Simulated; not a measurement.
# SnO2: biaxial against axial strain

The task, for SnO2: map the energy over biaxial and axial strain.

Method: DFT r2SCAN, scalar-relativistic, plane waves, PAW.

### Step 1. The starting structure

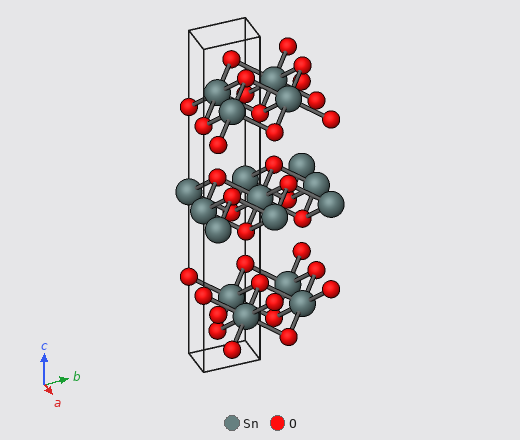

Start, viewed slightly off an axis; tin teal, oxygen red. 2×2×1 cells are drawn. The cell drawn here is the conventional one.

Structure file:

```cif
data_structure
_symmetry_space_group_name_H-M 'R-3m:H'
_symmetry_Int_Tables_number 166
_cell_length_a 3.2342
_cell_length_b 3.2342
_cell_length_c 14.4018
_cell_angle_alpha 90.000
_cell_angle_beta 90.000
_cell_angle_gamma 120.000
_cell_volume 130.46
loop_
_atom_site_label
_atom_site_type_symbol
_atom_site_symmetry_multiplicity
_atom_site_Wyckoff_symbol
_atom_site_fract_x
_atom_site_fract_y
_atom_site_fract_z
_atom_site_occupancy
Sn1 Sn 3 b 0.66667 0.33333 0.83333 1
O1 O 6 c 0.33333 0.66667 0.90384 1
```

It goes back to an entry of the Materials Project, which need not be the stable form.

No relaxation comes first: the listed cell is the starting point.

### Step 2. The reference cell

Reference values: F = -7175.5234 eV; pressure -7.18 GPa; largest force 0.631 eV/Å; gap on the mesh 2.44 eV. It was computed beforehand with the settings of the runs below.

### Step 3. The scan: biaxial against axial strain

The cell is strained by p along both x and y and by q along z, with fractional coordinates fixed.

### Step 4. p = -0.050, q = -0.050

File input.yaml:

```yaml
crystal:
  lattice:
    - [1.5362384215, 0.8869476662, 4.5605629548]
    - [-1.5362384215, 0.8869476662, 4.5605629548]
    - [0.0, -1.7738953323, 4.5605629548]
  atoms:
    - { symbol: Sn, position: [0.5, 0.5, 0.5] }
    - { symbol: O, position: [0.23717, 0.23717, 0.23717] }
    - { symbol: O, position: [0.76283, 0.76283, 0.76283] }
basis:
  ecutwfc: 500
kpoints:
  mp_grid: { grid: [12, 12, 12] }
hamiltonian:
  xc: r2scan
scf:
  occupations: { method: gaussian, width: 0.05 }
output:
  forces: true
  stress: true
  eigenvalues: true
  write_density: true
  write_potential: true
  elf: true
  volumetric_format: npy
```

Command:

```
dft run input.yaml --threads 1 --pin off --max-ram 2560MiB --backend cpu --events-out ev --progress --plain --runs-dir out
```

What it wrote:

```text
Warning: RAYON_NUM_THREADS=1 ignored (pool sized by the plan → 1); use --threads N
basis.fft_grid_basis auto: the FFT boxes are laid along the combinations [[1, -1, 0], [0, 1, 0], [0, -1, 1]] of the cell's own vectors, 3.072, 4.893 and 3.072 Å long. The dense box has 24×36×24 points. Along the cell's own vectors, as sized, it would have 36×36×36, 2.25 times as many. Of the 12 symmetry operations that the crystal satisfies within crystal.symmetry.tolerance (time reversal apart; of a slab, those that keep its plane) the dense box along the cell's own vectors carries 12, and the one as laid loses 8 of those. basis.fft_grid_basis: typed keeps the cell's own vectors: state it where this run's energies or levels are differenced outside the engine with another run's, or held beside a run that keeps those vectors. Those combinations have planes normal to reciprocal vector 3, as the cell's own vectors have. Each planar average written beside output.write_density, output.write_potential has a row for each plane of the box: 24. The volumetric files lie along those combinations, not along the cell's own vectors: a cube or XSF file states them, and fields.json those of NumPy files.
Engine: dft, x86_64-unknown-linux-gnu
Pseudopotentials: kind: paw
Pseudopotential: Sn, paw, valence charge 14, recommended cutoff 500 eV (meta_gga), Sn.paw
Pseudopotential: O, paw, valence charge 6, recommended cutoff 500 eV (meta_gga), O.paw
Functional definition: r2SCAN
  parameter k0 = 0.174
  parameter k1 = 0.065
  parameter a1 = 4.9479
  exchange = r2scan_x(k0 = k0, k1 = k1, a1 = a1)
  correlation = r2scan_c
Crystal: 3 atoms, lattice volume = 37.284 Å³
Basis set: ecut = 500 eV, 941 PW (Γ), FFT grids on a1−a2, a2, −a2+a3, exchange–correlation on 96×144×96 points (64 copies of the dense FFT grid, shifted against one another)
Bands: 17, of which v1, the nominal top of the filled ones, is band 13 counted from 1 (12 counted from 0)
Symmetry: 12 space group operations
Space group: R-3m (ITA 166), of the structure as read, at distance tolerance 3.3e-5 Å
k-points: 189 of 1728
Non-local potential: Sn, projectors of the file, l = 0: 2, l = 1: 2, l = 2: 2, l = 3: 2
Non-local potential: O, projectors of the file, l = 0: 2, l = 1: 2, l = 2: 1
PAW form: soft (Blöchl's): semilocal exchange-correlation on the pseudo side does not see the compensation charge
PAW frozen core: Sn, regenerated for the run's functional (the file was generated under x = pbe(κ = 0.804, μ = 0.2195149727645171), c = pbe(β = 0.06672455060314922))
PAW frozen core: O, regenerated for the run's functional (the file was generated under x = pbe(κ = 0.804, μ = 0.2195149727645171), c = pbe(β = 0.06672455060314922))
PAW one-centre angular grid: Sn, 590 points (default); XC on 249 of its mesh's 2787 points in the sphere
PAW one-centre angular grid: O, 302 points (default); XC on 160 Gauss nodes
Initial density: superposition of atomic densities (neutral atoms: chi_scale 0, normalization atom), corrected by the library's trained network
Initial wavefunctions: pseudopotential atomic-orbital guess
Functional: x = r2scan, c = r2scan; τ floored in thin density (d = 2e-4 eV/Å³)
SCF iter   1: F=—  HF=-7175.214464 eV  |F-HF|=—  |Δ(HF+E_count)|=         —  Δρ=9.49e-3  dr2=2.55e-2  dr2_τ=1.75e-1  ethr=1.77e-3  ⟨swp⟩=6.0  Hψ=17146  notcnv=0
preconditioner: auto → none  [insulator: Δε(μ)=3.700 eV  Ē_g=22.209 eV  σ=0.050 eV  W_gap=1.00  n_scr=14 (ndim 8)  ℏωp=31.0 eV  f_vac=0.123  D(μ)=0.00/eV (n_scr^D=0)  ε∞_Penn≈2.9]
SCF iter   2: F=—  HF=-7175.292776 eV  |F-HF|=—  |Δ(HF+E_count)|=   7.83e-2  Δρ=5.46e-3  dr2=3.99e-3  dr2_τ=6.68e-4  ethr=9.81e-5  ⟨swp⟩=2.6  Hψ=7591  notcnv=0
SCF iter   3: F=—  HF=-7175.293073 eV  |F-HF|=—  |Δ(HF+E_count)|=   2.97e-4  Δρ=1.49e-3  dr2=6.17e-4  dr2_τ=8.12e-5  ethr=1.54e-5  ⟨swp⟩=2.7  Hψ=4460  notcnv=0
SCF iter   4: F=—  HF=-7175.293021 eV  |F-HF|=—  |Δ(HF+E_count)|=   5.13e-5  Δρ=3.83e-4  dr2=4.51e-5  dr2_τ=4.44e-6  ethr=2.37e-6  ⟨swp⟩=2.0  Hψ=4579  notcnv=0
SCF iter   5: F=—  HF=-7175.293009 eV  |F-HF|=—  |Δ(HF+E_count)|=   1.26e-5  Δρ=5.96e-5  dr2=5.32e-7  dr2_τ=1.27e-7  ethr=1.73e-7  ⟨swp⟩=2.0  Hψ=4319  notcnv=0
SCF iter   6: F=-7175.293009 eV  HF=-7175.293009 eV  |F-HF|=2.44e-9  |Δ(HF+E_count)|=   2.56e-7  Δρ=1.60e-5  dr2=4.90e-8  dr2_τ=3.49e-9  ethr=3.85e-10  ⟨swp⟩=11.2  Hψ=26181  notcnv=0
SCF 1 converged in 6 iterations: F = -7175.293009 eV  dr2 = 4.90e-8
SCF converged after 6 iterations
Free energy (F): -7175.293009 eV
Harris-Foulkes:  -7175.293009 eV  (|F-HF|=2.44e-9)
Internal energy: -7175.293009 eV  (E = F + TS)
E sigma→0 (E₀):  -7175.293009 eV
Fermi energy:    9.541637 eV
--- Per-component energies (eV) ---
  E_band       = -102.320373
  E_kinetic    = 549.247266
  E_local      = -1851.678609  (includes V_loc(G=0)·N_el)
  E_nonlocal   = 66.286352
  E_hartree    = 943.653376
  E_xc         = -520.138070
  E_vxc        = -314.592850  (∫ρ·V_xc dr)
  E_paw        = -4493.338641  (= ΣΔE_a)
  E_vpaw       = -458.833997  (= ΣTr[D̂ρ^β])
  E_aug_tail   = 0.001981  (compensation charges beyond the density's cutoff)
  E_vtau       = 19.950887  (kinetic-family band-sum trace: ∫τ·v_τ [+ j·A + Jᵃ·Aᵃ] dr)
  E_ewald      = -1869.998102
  E_core_change = 0.671438  (= ΣΔE_core)
  E_smearing   = -0.000000  (= −TS)
  E_closure    = 0.000000  (closes the sum)
  Σ components = -7175.293009   (vs F -7175.293009, Δ=0.00e0)
--- Forces (eV/Å), atoms counted from 1 ---
  atom   1  Sn     0.00000000     0.00000000    -0.00000000
  atom   2  O      0.00000000     0.00000000     1.45643464
  atom   3  O      0.00000000    -0.00000000    -1.45643464
  max |Σ_I F_I| component: 0.00e0 eV/Å
--- Stress (GPa, compression-positive) ---
       29.090437       0.000000       0.000000
        0.000000      29.090437      -0.000000
        0.000000      -0.000000      11.857473
  P = ⅓ Tr σ = 23.3461 GPa (233.461 kbar)
--- Band table (eV; the first three rows and the last of 189) ---
  k-point 0: bands = ["-13.3059", "-12.4793", "-12.4793", "-12.0858", "-12.0858", "-11.4678", "-9.8527", "3.6749", "6.2666", "6.2666", "6.8903", "6.8903", "7.4158", "11.3710", "14.9997", "21.2226", "21.2226"]
  k-point 1: bands = ["-13.2308", "-12.6144", "-12.4545", "-12.1242", "-12.0883", "-11.4475", "-9.6305", "3.6353", "5.7953", "6.0772", "6.6419", "6.9586", "7.5018", "11.8435", "15.3217", "20.2403", "21.4347"]
  k-point 2: bands = ["-13.1329", "-12.8298", "-12.3902", "-12.1764", "-12.0906", "-11.3774", "-9.1256", "3.3928", "4.9687", "5.6574", "6.0916", "7.0567", "7.5444", "12.9242", "16.1073", "19.1356", "21.9898"]
  k-point 188: bands = ["-13.2759", "-12.4788", "-12.4788", "-12.0855", "-12.0855", "-11.3530", "-10.0566", "4.4307", "5.9670", "6.1854", "6.1854", "6.9547", "6.9547", "12.8276", "15.0278", "21.0681", "21.5054"]
```

It took 27 s on 1 thread of Intel Xeon Platinum 8259CL at 2.50GHz (Skylake/Cascade Lake), shared host; peak memory 0.54 GiB.

Axes a, b and c in the maps are those of this run's conventional cell (a, b, c = 3.072, 3.072, 13.682 Å).

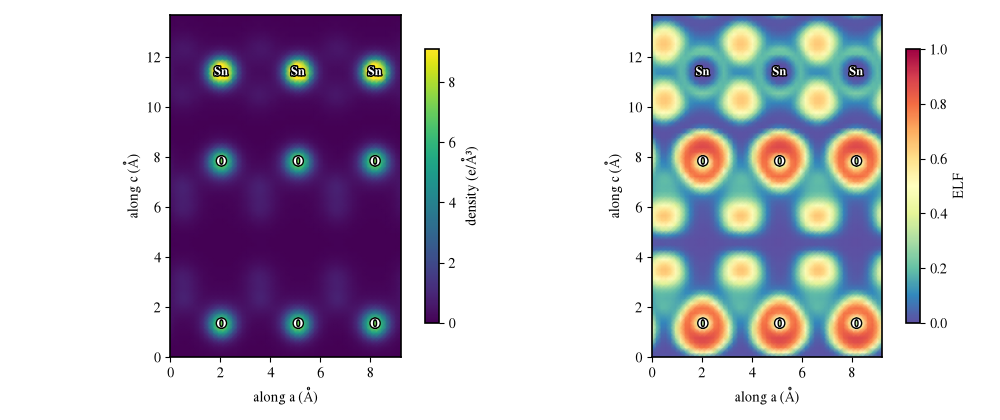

Density (left) and ELF (right) in a lattice plane of the grid's cell (edges 3.07 and 13.68 Å, at 0.333 of the third edge), which holds Sn and O. Only atoms in the plane are labelled; the density scale stops at 9.09 e/Å³. Both are smooth fields of the valence electrons: close to the nuclei they are not physical.

The highest ELF values outside the cores: 0.88 beside O, off the lines to its neighbours, 0.6 Å from O; 0.82 in the shell around O, 0.6 Å from O.

### Step 5. Point p = -0.050, q = 0.000

File input.yaml:

```yaml
crystal:
  lattice:
    - [1.5362384215, 0.8869476662, 4.800592584]
    - [-1.5362384215, 0.8869476662, 4.800592584]
    - [0.0, -1.7738953323, 4.800592584]
  atoms:
    - { symbol: Sn, position: [0.5, 0.5, 0.5] }
    - { symbol: O, position: [0.23717, 0.23717, 0.23717] }
    - { symbol: O, position: [0.76283, 0.76283, 0.76283] }
basis:
  ecutwfc: 500
kpoints:
  mp_grid: { grid: [12, 12, 12] }
hamiltonian:
  xc: r2scan
scf:
  occupations: { method: gaussian, width: 0.05 }
output:
  forces: true
  stress: true
  eigenvalues: true
```

Command:

```
dft run input.yaml --threads 1 --pin off --max-ram 2560MiB --backend cpu --events-out ev --progress --plain --runs-dir out
```

What it wrote, shortened:

```text
Warning: RAYON_NUM_THREADS=1 ignored (pool sized by the plan → 1); use --threads N
[...]
[... 4 set-up lines as earlier in the session ...]
[...]
Crystal: 3 atoms, lattice volume = 39.247 Å³
Basis set: ecut = 500 eV, 1013 PW (Γ), FFT grids on a1−a3, a2−a3, a3, exchange–correlation on 96×96×160 points (64 copies of the dense FFT grid, shifted against one another)
Bands: 17, of which v1, the nominal top of the filled ones, is band 13 counted from 1 (12 counted from 0)
[... 1 set-up line as earlier in the session ...]
Space group: R-3m (ITA 166), of the structure as read, at distance tolerance 3.4e-5 Å
k-points: 189 of 1728
[...]
SCF iter   1: F=—  HF=-7175.317508 eV  |F-HF|=—  |Δ(HF+E_count)|=         —  Δρ=9.66e-3  dr2=3.04e-2  dr2_τ=1.56e-1  ethr=1.77e-3  ⟨swp⟩=6.0  Hψ=17140  notcnv=0
[...]
SCF iter   6: F=-7175.387495 eV  HF=-7175.387495 eV  |F-HF|=2.22e-8  |Δ(HF+E_count)|=   3.34e-7  Δρ=1.39e-5  dr2=6.23e-8  dr2_τ=2.61e-9  ethr=3.85e-10  ⟨swp⟩=7.1  Hψ=16179  notcnv=0
[...]
SCF converged after 6 iterations
Free energy (F): -7175.387495 eV
[...]
E sigma→0 (E₀):  -7175.387495 eV
Fermi energy:    8.609304 eV
[...]
--- Forces (eV/Å), atoms counted from 1 ---
  atom   1  Sn    -0.00000000     0.00000000     0.00000000
  atom   2  O     -0.00000000     0.00000000     0.53220104
  atom   3  O      0.00000000    -0.00000000    -0.53220104
[...]
--- Stress (GPa, compression-positive) ---
       20.751412       0.000000       0.000000
        0.000000      20.751412      -0.000000
        0.000000      -0.000000       3.703394
  P = ⅓ Tr σ = 15.0687 GPa (150.687 kbar)
--- Band table (eV; the first three rows and the last of 189) ---
  k-point 0: bands = ["-13.9167", "-13.3508", "-13.3508", "-12.9901", "-12.9901", "-12.2999", "-10.6932", "2.7158", "5.5669", "5.5669", "6.1742", "6.1742", "6.5446", "10.3936", "14.0481", "20.0244", "20.3708"]
[...]
```

Run time: 26 s. Hardware: 1 thread of Intel Xeon Platinum 8259CL at 2.50GHz (Skylake/Cascade Lake), shared host; peak memory 0.54 GiB.

### Step 6. p = -0.050, q = 0.050

Edit input.yaml of step 5 so:

```diff
@@ -2,5 +2,5 @@
   lattice:
-    - [1.5362384215, 0.8869476662, 4.800592584]
-    - [-1.5362384215, 0.8869476662, 4.800592584]
-    - [0.0, -1.7738953323, 4.800592584]
+    - [1.5362384215, 0.8869476662, 5.0406222132]
+    - [-1.5362384215, 0.8869476662, 5.0406222132]
+    - [0.0, -1.7738953323, 5.0406222132]
   atoms:
```

Command:

```
dft run input.yaml --threads 1 --pin off --max-ram 2560MiB --backend cpu --events-out ev --progress --plain --runs-dir out
```

What it wrote, shortened:

```text
Warning: RAYON_NUM_THREADS=1 ignored (pool sized by the plan → 1); use --threads N
[...]
[... 4 set-up lines as earlier in the session ...]
[...]
Crystal: 3 atoms, lattice volume = 41.209 Å³
Basis set: ecut = 500 eV, 1075 PW (Γ), FFT grids on a1−a3, a2−a3, a3, exchange–correlation on 96×96×160 points (64 copies of the dense FFT grid, shifted against one another)
Bands: 17, of which v1, the nominal top of the filled ones, is band 13 counted from 1 (12 counted from 0)
[... 1 set-up line as earlier in the session ...]
Space group: R-3m (ITA 166), of the structure as read, at distance tolerance 3.5e-5 Å
k-points: 189 of 1728
[...]
SCF iter   1: F=—  HF=-7175.324688 eV  |F-HF|=—  |Δ(HF+E_count)|=         —  Δρ=9.55e-3  dr2=3.37e-2  dr2_τ=1.39e-1  ethr=1.77e-3  ⟨swp⟩=6.1  Hψ=17257  notcnv=0
[...]
SCF iter   6: F=-7175.386684 eV  HF=-7175.386684 eV  |F-HF|=1.76e-8  |Δ(HF+E_count)|=   2.34e-7  Δρ=9.40e-6  dr2=3.95e-8  dr2_τ=1.73e-9  ethr=3.85e-10  ⟨swp⟩=7.5  Hψ=16569  notcnv=0
[...]
SCF converged after 6 iterations
Free energy (F): -7175.386684 eV
[...]
E sigma→0 (E₀):  -7175.386684 eV
Fermi energy:    7.761617 eV
[...]
--- Forces (eV/Å), atoms counted from 1 ---
  atom   1  Sn     0.00000000     0.00000000     0.00000000
  atom   2  O      0.00000000    -0.00000000    -0.34316776
  atom   3  O      0.00000000     0.00000000     0.34316776
[...]
--- Stress (GPa, compression-positive) ---
       14.333324       0.000000       0.000000
        0.000000      14.333324      -0.000000
        0.000000      -0.000000      -3.719293
  P = ⅓ Tr σ = 8.3158 GPa (83.158 kbar)
--- Band table (eV; the first three rows and the last of 189) ---
  k-point 0: bands = ["-14.5071", "-14.1588", "-14.1588", "-13.8205", "-13.8205", "-13.0225", "-11.4364", "1.7960", "4.9520", "4.9520", "5.5294", "5.5294", "5.7390", "9.4989", "13.1779", "18.7329", "19.5754"]
[...]
```

Run time: 19 s. Hardware: 1 thread of Intel Xeon Platinum 8259CL at 2.50GHz (Skylake/Cascade Lake), shared host; peak memory 0.57 GiB.

### Step 7. Point p = 0.000, q = -0.050

Edit input.yaml of step 6 so:

```diff
@@ -2,5 +2,5 @@
   lattice:
-    - [1.5362384215, 0.8869476662, 5.0406222132]
-    - [-1.5362384215, 0.8869476662, 5.0406222132]
-    - [0.0, -1.7738953323, 5.0406222132]
+    - [1.6170930752, 0.9336291223, 4.5605629548]
+    - [-1.6170930752, 0.9336291223, 4.5605629548]
+    - [0.0, -1.8672582446, 4.5605629548]
   atoms:
```

Command:

```
dft run input.yaml --threads 1 --pin off --max-ram 2560MiB --backend cpu --events-out ev --progress --plain --runs-dir out
```

What it wrote, shortened:

```text
Warning: RAYON_NUM_THREADS=1 ignored (pool sized by the plan → 1); use --threads N
[...]
[... 4 set-up lines as earlier in the session ...]
[...]
Crystal: 3 atoms, lattice volume = 41.312 Å³
Basis set: ecut = 500 eV, 1025 PW (Γ), FFT grids on a1−a3, a2−a3, a3, exchange–correlation on 96×96×144 points (64 copies of the dense FFT grid, shifted against one another)
Bands: 17, of which v1, the nominal top of the filled ones, is band 13 counted from 1 (12 counted from 0)
[... 2 set-up lines as earlier in the session ...]
k-points: 189 of 1728
[...]
SCF iter   1: F=—  HF=-7175.514192 eV  |F-HF|=—  |Δ(HF+E_count)|=         —  Δρ=1.02e-2  dr2=3.44e-2  dr2_τ=1.23e-1  ethr=1.77e-3  ⟨swp⟩=6.0  Hψ=17400  notcnv=0
[...]
SCF iter   6: F=-7175.571059 eV  HF=-7175.571059 eV  |F-HF|=2.30e-8  |Δ(HF+E_count)|=   2.65e-8  Δρ=1.50e-5  dr2=3.53e-8  dr2_τ=4.46e-9  ethr=3.85e-10  ⟨swp⟩=6.7  Hψ=16053  notcnv=0
[...]
SCF converged after 6 iterations
Free energy (F): -7175.571059 eV
[...]
E sigma→0 (E₀):  -7175.571059 eV
Fermi energy:    7.676871 eV
[...]
--- Forces (eV/Å), atoms counted from 1 ---
  atom   1  Sn    -0.00000000     0.00000000     0.00000000
  atom   2  O      0.00000000    -0.00000000     0.06815150
  atom   3  O      0.00000000     0.00000000    -0.06815150
[...]
--- Stress (GPa, compression-positive) ---
       -3.801776       0.000000       0.000000
        0.000000      -3.801776       0.000000
        0.000000       0.000000      -0.849105
  P = ⅓ Tr σ = -2.8176 GPa (-28.176 kbar)
--- Band table (eV; the first three rows and the last of 189) ---
  k-point 0: bands = ["-14.2724", "-13.9130", "-13.9130", "-13.7083", "-13.7083", "-12.4681", "-10.6720", "2.6868", "5.0709", "5.0709", "5.4199", "5.4199", "6.3469", "8.8977", "12.9541", "18.4175", "18.4175"]
[...]
```

Wall time 19 s (1 thread of Intel Xeon Platinum 8259CL at 2.50GHz (Skylake/Cascade Lake), shared host); peak memory 0.53 GiB.

### Step 8. p = 0.000, q = 0.050

Edit input.yaml of step 7 so:

```diff
@@ -2,5 +2,5 @@
   lattice:
-    - [1.6170930752, 0.9336291223, 4.5605629548]
-    - [-1.6170930752, 0.9336291223, 4.5605629548]
-    - [0.0, -1.8672582446, 4.5605629548]
+    - [1.6170930752, 0.9336291223, 5.0406222132]
+    - [-1.6170930752, 0.9336291223, 5.0406222132]
+    - [0.0, -1.8672582446, 5.0406222132]
   atoms:
```

Command:

```
dft run input.yaml --threads 1 --pin off --max-ram 2560MiB --backend cpu --events-out ev --progress --plain --runs-dir out
```

What it wrote, shortened:

```text
[...]
SCF converged after 6 iterations
Free energy (F): -7175.407086 eV
[...]
E sigma→0 (E₀):  -7175.407086 eV
Fermi energy:    6.147493 eV
[...]
--- Forces (eV/Å), atoms counted from 1 ---
  atom   1  Sn     0.00000000     0.00000000    -0.00000000
  atom   2  O      0.00000000     0.00000000    -1.29706200
  atom   3  O      0.00000000    -0.00000000     1.29706200
[...]
--- Stress (GPa, compression-positive) ---
      -10.430795       0.000000       0.000000
        0.000000     -10.430795      -0.000000
        0.000000      -0.000000     -10.968909
  P = ⅓ Tr σ = -10.6102 GPa (-106.102 kbar)
--- Band table (eV; the first three rows and the last of 189) ---
  k-point 0: bands = ["-15.6045", "-15.4503", "-15.4503", "-15.2750", "-15.2750", "-13.6689", "-12.1368", "0.8934", "3.8376", "3.8376", "4.2093", "4.2093", "4.8126", "7.3668", "11.2817", "16.8670", "16.8670"]
[...]
```

Run time: 22 s. Hardware: 1 thread of Intel Xeon Platinum 8259CL at 2.50GHz (Skylake/Cascade Lake), shared host; peak memory 0.56 GiB.

### Step 9. At p = 0.050, q = -0.050

Edit input.yaml of step 8 so:

```diff
@@ -2,5 +2,5 @@
   lattice:
-    - [1.6170930752, 0.9336291223, 5.0406222132]
-    - [-1.6170930752, 0.9336291223, 5.0406222132]
-    - [0.0, -1.8672582446, 5.0406222132]
+    - [1.697947729, 0.9803105784, 4.5605629548]
+    - [-1.697947729, 0.9803105784, 4.5605629548]
+    - [0.0, -1.9606211568, 4.5605629548]
   atoms:
```

Command:

```
dft run input.yaml --threads 1 --pin off --max-ram 2560MiB --backend cpu --events-out ev --progress --plain --runs-dir out
```

What it wrote, shortened:

```text
Warning: RAYON_NUM_THREADS=1 ignored (pool sized by the plan → 1); use --threads N
[...]
[... 4 set-up lines as earlier in the session ...]
[...]
Crystal: 3 atoms, lattice volume = 45.547 Å³
Basis set: ecut = 500 eV, 1163 PW (Γ), FFT grids on a1−a3, a2−a3, a3, exchange–correlation on 100×100×160 points (64 copies of the dense FFT grid, shifted against one another)
Bands: 17, of which v1, the nominal top of the filled ones, is band 13 counted from 1 (12 counted from 0)
[... 1 set-up line as earlier in the session ...]
Space group: R-3m (ITA 166), of the structure as read, at distance tolerance 3.6e-5 Å
k-points: 189 of 1728
[...]
SCF iter   1: F=—  HF=-7175.154275 eV  |F-HF|=—  |Δ(HF+E_count)|=         —  Δρ=1.00e-2  dr2=3.94e-2  dr2_τ=8.86e-2  ethr=1.77e-3  ⟨swp⟩=5.8  Hψ=17410  notcnv=0
[...]
SCF iter   6: F=-7175.195952 eV  HF=-7175.195952 eV  |F-HF|=3.85e-8  |Δ(HF+E_count)|=   3.97e-7  Δρ=1.79e-5  dr2=4.60e-8  dr2_τ=6.54e-9  ethr=3.85e-10  ⟨swp⟩=6.0  Hψ=15454  notcnv=0
[...]
SCF converged after 6 iterations
Free energy (F): -7175.195952 eV
[...]
E sigma→0 (E₀):  -7175.195952 eV
Fermi energy:    6.104813 eV
[...]
--- Forces (eV/Å), atoms counted from 1 ---
  atom   1  Sn     0.00000000     0.00000000    -0.00000000
  atom   2  O      0.00000000     0.00000000    -0.73395257
  atom   3  O      0.00000000    -0.00000000     0.73395257
[...]
--- Stress (GPa, compression-positive) ---
      -22.548613       0.000000       0.000000
        0.000000     -22.548613      -0.000000
        0.000000      -0.000000      -7.410862
  P = ⅓ Tr σ = -17.5027 GPa (-175.027 kbar)
--- Band table (eV; the first three rows and the last of 189) ---
  k-point 0: bands = ["-15.4513", "-15.2381", "-15.2381", "-15.1483", "-15.1483", "-13.1010", "-11.4386", "1.7928", "4.0448", "4.0448", "4.2069", "4.2069", "5.3725", "6.7838", "11.1894", "16.0032", "16.0032"]
[...]
```

Run time: 23 s. Hardware: 1 thread of Intel Xeon Platinum 8259CL at 2.50GHz (Skylake/Cascade Lake), shared host; peak memory 0.58 GiB.

(Part 1 of 2 ends here.)
